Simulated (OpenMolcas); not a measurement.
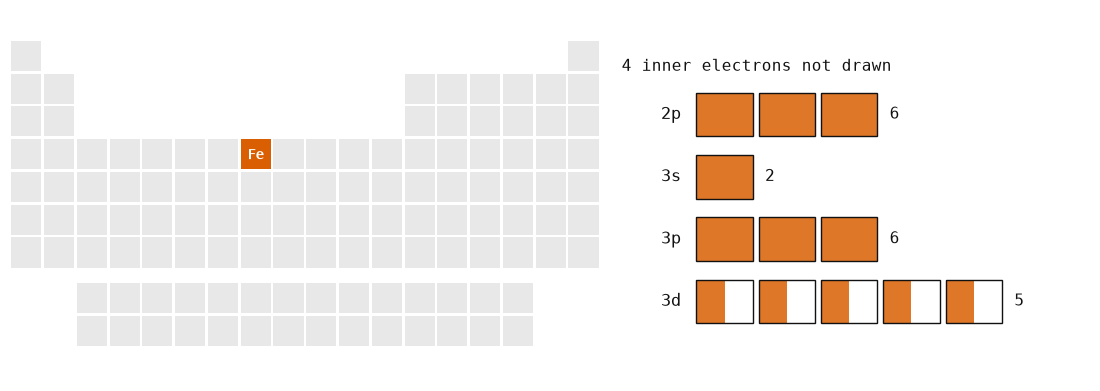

Left, the place of iron in the periodic table; right, the outer shells of the leading configuration of the lowest level: a box for each of the 2l + 1 orbitals, shaded by the share of the shell that is filled, with the electron count at the right.

**Fe³⁺: multiconfigurational calculation (part 1 of 2)**

- system: Fe³⁺, among 6 point charges of −2 e at 2.1 Å, trigonal antiprism (D3d), axial distortion 1.07, whose field is part of the energies.
- method: state-averaged CASSCF, active space 5 electrons in the shell 3d, basis ANO-RCC-VDZP, DKH2 scalar Hamiltonian, spin-orbit coupling by RASSI with atomic mean-field integrals (OpenMolcas)

## Input
```
&GATEWAY
Coord
1

Fe 0.0 0.0 0.0
Basis=ANO-RCC-VDZP
Group=XYZ
NoMove
AngMom=0.0 0.0 0.0
AMFI
XField
3 Angstrom 0
0.000000 1.791828 1.095149 -2.000000
1.551769 -0.895914 1.095149 -2.000000
1.551769 0.895914 -1.095149 -2.000000
&SEWARD
&RASSCF
FileOrb=start.orb
Symmetry=1
Spin=6
nActEl=5 0 0
Inactive=3 6
Ras2=5 0
CIRoot=1 1 1
SDav=1
CIMx=300
Iter=120 100
PrWF=0.3
OrbListing=Nothing
MaxOrb=0
>>> COPY $Project.JobIph JOB001
&RASSCF
FileOrb=start.orb
Symmetry=1
Spin=4
nActEl=5 0 0
Inactive=3 6
Ras2=5 0
CIRoot=24 24 1
SDav=24
CIMx=300
Iter=120 100
PrWF=0.3
OrbListing=Nothing
MaxOrb=0
>>> COPY $Project.JobIph JOB002
&RASSCF
FileOrb=start.orb
Symmetry=1
Spin=2
nActEl=5 0 0
Inactive=3 6
Ras2=5 0
CIRoot=75 75 1
SDav=75
CIMx=300
Iter=120 100
PrWF=0.3
OrbListing=Nothing
MaxOrb=0
>>> COPY $Project.JobIph JOB003
&RASSI
NrOfJobIphs=3 1 24 75
1
1 2 3 4 5 6 7 8 9 10 11 12 13 14 15 16 17 18 19 20 21 22 23 24
1 2 3 4 5 6 7 8 9 10 11 12 13 14 15 16 17 18 19 20 21 22 23 24 25 26 27
28 29 30 31 32 33 34 35 36 37 38 39 40 41 42 43 44 45 46 47 48 49 50 51
52 53 54 55 56 57 58 59 60 61 62 63 64 65 66 67 68 69 70 71 72 73 74 75
IphNames
JOB001
JOB002
JOB003
EJob
SpinOrbit
DIPRint=1.0
SOCoupling=1000.0
Subsets=2
Property=9
'ANGMOM' 1 'ANGMOM' 2 'ANGMOM' 3 'MLTPL  1' 1 'MLTPL  1' 2 'MLTPL  1' 3
'AMFI' 1 'AMFI' 2 'AMFI' 3
SOProperty=3
'ANGMOM' 1 'ANGMOM' 2 'ANGMOM' 3
```

The file start.orb holds starting orbitals from an earlier step. A driver script formed the levels outside the program, from RASSI's spin-orbit matrix and the active-space energies, averaged over the components of each term or state.

Hardware: 1 thread of Arm Neoverse V2, 24 GiB of memory available, shared host.

Run as:
```bash
OMP_NUM_THREADS=1 MOLCAS_MEM=1689 MOLCAS_PROJECT=a pymolcas a.inp > a.log  # once for each step of the input, in one work folder
```

## Output (extracts)
```
--- SEWARD ---
Basis set label: FE.ANO-RCC...5S4P2D1F.

      Electronic valence basis set:
      ------------------
      Associated Effective Charge  26.000000 au
      Associated Actual Charge     26.000000 au
      Nuclear Model: Point charge

      Shell  nPrim  nBasis  Cartesian Spherical Contaminant
         s      21       5        X
         p      15       4        X
         d      10       2                 X
         f       6       1                 X
                  Relativistic Douglas-Kroll-Hess integrals:
                    - DKH order of Hamiltonian: 2
                    - DKH order of Properties : 0
                  Atomic mean-field integrals
--- RASSCF ---
Wave function specifications:
      -----------------------------

      Number of closed shell electrons          18
      Number of electrons in active shells       5
      Max number of holes in RAS1 space          0
      Max nr of electrons in RAS3 space          0
      Number of inactive orbitals                9
      Number of active orbitals                  5
      Number of secondary orbitals              20
      Spin quantum number                      2.5
      State symmetry                             1
Orbital specifications:
      -----------------------

      Symmetry species                           1   2
                                                ag  au
      Frozen orbitals                            0   0
      Inactive orbitals                          3   6
      Active orbitals                            5   0
      RAS1 orbitals                              0   0
      RAS2 orbitals                              5   0
      RAS3 orbitals                              0   0
      Secondary orbitals                         7  13
      Deleted orbitals                           0   0
      Number of basis functions                 15  19
      Number of CSFs                             1
      Number of root(s) required                 1
      Iter CI   SX   CI       RASSCF       Energy    max ROT     max BLB   max BLB  Level Ln srch  Step   QN
          iter iter root      energy       change     param      element    value   shift minimum  type update
 Nr of preliminary CI iterations:   1
      Total energies have been shifted. Add                -1000.00 au
        1   1    7    1  -278.26749464    0.00E+00  -1.83E-01*   4  10 2 -3.85E-01*  0.03   0.00    SX    NO
        2   1    7    1  -278.51662966   -2.49E-01* -5.30E-02    6  12 2  2.78E-01*  0.41   0.00    SX    NO
        3   1    7    1  -278.54720186   -3.06E-02* -2.33E-02    4  10 2 -6.48E-02*  0.27   0.00    SX    NO
        4   1    6    1  -278.55055454   -3.35E-03* -9.64E-03    6  12 2  3.53E-02*  0.32   0.00    SX    NO
        5   1    6    1  -278.55120814   -6.54E-04*  2.85E-03    4  10 2 -1.35E-02*  0.30   0.71    QN   YES
        6   1    5    1  -278.55134484   -1.37E-04* -5.15E-05    6   9 2 -1.20E-04*  0.30   1.01    QN   YES
        7   1    4    1  -278.55134488   -3.41E-08*  1.55E-05    6  12 2  4.11E-05   0.30   1.22    QN   YES
        8   1    3    1  -278.55134488   -1.49E-09  -1.14E-06    6  12 2  1.83E-06   0.30   1.02    QN   YES
      Convergence after  8 iterations
        9   1    3    1  -278.55134488   -2.05E-12  -1.14E-06    4  10 2 -2.82E-07   0.30   1.02    QN   YES
      Natural orbitals and occupation numbers for root  1
      sym 1:   1.000000   1.000000   1.000000   1.000000   1.000000
::    RASSCF root number  1 Total energy:  -1278.55134488
--- RASSCF ---
Wave function specifications:
      -----------------------------

      Number of closed shell electrons          18
      Number of electrons in active shells       5
      Max number of holes in RAS1 space          0
      Max nr of electrons in RAS3 space          0
      Number of inactive orbitals                9
      Number of active orbitals                  5
      Number of secondary orbitals              20
      Spin quantum number                      1.5
      State symmetry                             1
Orbital specifications:
      -----------------------

      Symmetry species                           1   2
                                                ag  au
      Frozen orbitals                            0   0
      Inactive orbitals                          3   6
      Active orbitals                            5   0
      RAS1 orbitals                              0   0
      RAS2 orbitals                              5   0
      RAS3 orbitals                              0   0
      Secondary orbitals                         7  13
      Deleted orbitals                           0   0
      Number of basis functions                 15  19
      Number of CSFs                            24
      Number of root(s) required                24
      Iter CI   SX   CI       RASSCF       Energy    max ROT     max BLB   max BLB  Level Ln srch  Step   QN
          iter iter root      energy       change     param      element    value   shift minimum  type update
 Nr of preliminary CI iterations:   1
      Total energies have been shifted. Add                -1000.00 au
        1   1    6    0  -278.33448689    0.00E+00   1.49E-02    8  15 1 -2.37E-02*  0.30   0.00    SX    NO
        2   1    6    0  -278.33583538   -1.35E-03* -3.09E-03    5  11 2 -2.08E-02*  0.28   0.00    SX    NO
        3   1    6    0  -278.33598172   -1.46E-04* -2.14E-03    4  12 2  4.82E-03*  0.29   0.00    SX    NO
        4   1    6    0  -278.33600562   -2.39E-05* -7.63E-04    5  11 2 -3.02E-03*  0.28   0.00    SX    NO
        5   1    6    0  -278.33600999   -4.37E-06* -2.62E-04    4  12 2  1.14E-03*  0.28   0.70    QN   YES
        6   1    4    0  -278.33601104   -1.04E-06* -7.79E-06    6  10 2 -2.44E-05   0.28   1.00    QN   YES
        7   1    3    0  -278.33601104   -8.03E-10  -1.99E-06    6  10 2 -6.35E-06   0.28   1.27    QN   YES
      Convergence after  7 iterations
        8   1    3    0  -278.33601104   -4.02E-11  -1.99E-06    4  12 2  1.96E-07   0.28   1.27    QN   YES
      Natural orbitals and occupation numbers for root  1
      sym 1:   1.122712   0.484512   1.506988   0.877288   1.008500
      Natural orbitals and occupation numbers for root  2
      sym 1:   1.135463   1.509015   1.000014   0.493605   0.861904
      Natural orbitals and occupation numbers for root  3
      sym 1:   1.322807   1.322807   1.000000   0.677193   0.677192
::    RASSCF root number  1 Total energy:  -1278.38611745
::    RASSCF root number  2 Total energy:  -1278.38611745
::    RASSCF root number  3 Total energy:  -1278.38562955
::    RASSCF root number  4 Total energy:  -1278.38272792
::    RASSCF root number  5 Total energy:  -1278.38272792
::    RASSCF root number  6 Total energy:  -1278.38243583
::    RASSCF root number  7 Total energy:  -1278.38142071
::    RASSCF root number  8 Total energy:  -1278.38142071
::    RASSCF root number  9 Total energy:  -1278.38129582
::    RASSCF root number 10 Total energy:  -1278.35402022
::    RASSCF root number 11 Total energy:  -1278.35402022
::    RASSCF root number 12 Total energy:  -1278.35012099
::    RASSCF root number 13 Total energy:  -1278.34347322
::    RASSCF root number 14 Total energy:  -1278.34347322
::    RASSCF root number 15 Total energy:  -1278.34099909
::    RASSCF root number 16 Total energy:  -1278.33685809
::    RASSCF root number 17 Total energy:  -1278.33685809
::    RASSCF root number 18 Total energy:  -1278.26852280
::    RASSCF root number 19 Total energy:  -1278.26692316
::    RASSCF root number 20 Total energy:  -1278.26692316
::    RASSCF root number 21 Total energy:  -1278.26382954
::    RASSCF root number 22 Total energy:  -1278.26304475
::    RASSCF root number 23 Total energy:  -1278.26265253
::    RASSCF root number 24 Total energy:  -1278.26265252
--- RASSCF ---
Wave function specifications:
      -----------------------------

      Number of closed shell electrons          18
      Number of electrons in active shells       5
      Max number of holes in RAS1 space          0
      Max nr of electrons in RAS3 space          0
      Number of inactive orbitals                9
      Number of active orbitals                  5
      Number of secondary orbitals              20
      Spin quantum number                      0.5
      State symmetry                             1
Orbital specifications:
      -----------------------

      Symmetry species                           1   2
                                                ag  au
      Frozen orbitals                            0   0
      Inactive orbitals                          3   6
      Active orbitals                            5   0
      RAS1 orbitals                              0   0
      RAS2 orbitals                              5   0
      RAS3 orbitals                              0   0
      Secondary orbitals                         7  13
      Deleted orbitals                           0   0
      Number of basis functions                 15  19
      Number of CSFs                            75
      Number of root(s) required                75
      Iter CI   SX   CI       RASSCF       Energy    max ROT     max BLB   max BLB  Level Ln srch  Step   QN
          iter iter root      energy       change     param      element    value   shift minimum  type update
 Nr of preliminary CI iterations:   1
      Total energies have been shifted. Add                -1000.00 au
        1   1    6    0  -278.20772941    0.00E+00  -7.51E-03    5  12 1 -1.22E-02*  0.28   0.00    SX    NO
        2   1    6    0  -278.20821625   -4.87E-04*  1.68E-03    5  11 2 -1.28E-02*  0.27   0.00    SX    NO
        3   1    6    0  -278.20827202   -5.58E-05*  1.11E-03    4  12 2  3.15E-03*  0.27   0.00    SX    NO
        4   1    6    0  -278.20828162   -9.61E-06*  4.26E-04    5  11 2 -1.96E-03*  0.27   0.00    SX    NO
        5   1    5    0  -278.20828348   -1.86E-06*  1.43E-04    4  12 2  7.71E-04*  0.27   0.69    QN   YES
        6   1    4    0  -278.20828395   -4.70E-07* -3.09E-06    6  10 2 -1.48E-05   0.27   1.00    QN   YES
        7   1    3    0  -278.20828395   -2.83E-10   1.23E-06    6  10 2 -3.76E-06   0.27   1.30    QN   YES
      Convergence after  7 iterations
        8   1    3    0  -278.20828395   -1.71E-11   1.23E-06    4  12 2  1.78E-07   0.27   1.30    QN   YES
      Natural orbitals and occupation numbers for root  1
      sym 1:   1.447643   1.447643   1.013660   0.545527   0.545527
      Natural orbitals and occupation numbers for root  2
      sym 1:   1.393485   1.451080   0.559566   0.570350   1.025519
      Natural orbitals and occupation numbers for root  3
      sym 1:   1.446838   1.023333   1.399102   0.575952   0.554774
::    RASSCF root number  1 Total energy:  -1278.31455764
::    RASSCF root number  2 Total energy:  -1278.31446442
::    RASSCF root number  3 Total energy:  -1278.31446442
::    RASSCF root number  4 Total energy:  -1278.31302289
::    RASSCF root number  5 Total energy:  -1278.31213168
::    RASSCF root number  6 Total energy:  -1278.31213168
::    RASSCF root number  7 Total energy:  -1278.31160839
::    RASSCF root number  8 Total energy:  -1278.31160838
::    RASSCF root number  9 Total energy:  -1278.31125287
::    RASSCF root number 10 Total energy:  -1278.31105806
::    RASSCF root number 11 Total energy:  -1278.31069862
::    RASSCF root number 12 Total energy:  -1278.31069862
::    RASSCF root number 13 Total energy:  -1278.30912539
::    RASSCF root number 14 Total energy:  -1278.28600292
::    RASSCF root number 15 Total energy:  -1278.28596392
::    RASSCF root number 16 Total energy:  -1278.28596391
::    RASSCF root number 17 Total energy:  -1278.28026028
::    RASSCF root number 18 Total energy:  -1278.28026028
::    RASSCF root number 19 Total energy:  -1278.27311830
::    RASSCF root number 20 Total energy:  -1278.27183593
::    RASSCF root number 21 Total energy:  -1278.27183593
::    RASSCF root number 22 Total energy:  -1278.27086054
::    RASSCF root number 23 Total energy:  -1278.26837871
::    RASSCF root number 24 Total energy:  -1278.26640374
::    RASSCF root number 25 Total energy:  -1278.26640373
::    RASSCF root number 26 Total energy:  -1278.25938438
::    RASSCF root number 27 Total energy:  -1278.25938438
::    RASSCF root number 28 Total energy:  -1278.25866245
::    RASSCF root number 29 Total energy:  -1278.25506998
::    RASSCF root number 30 Total energy:  -1278.25506997
```

(Continued in part 2.) Outcome of the run: converged.

The OpenMolcas run behind this took 20 s of wall time on one thread of Arm Neoverse V2. The machine was shared with other jobs, which can slow a run.
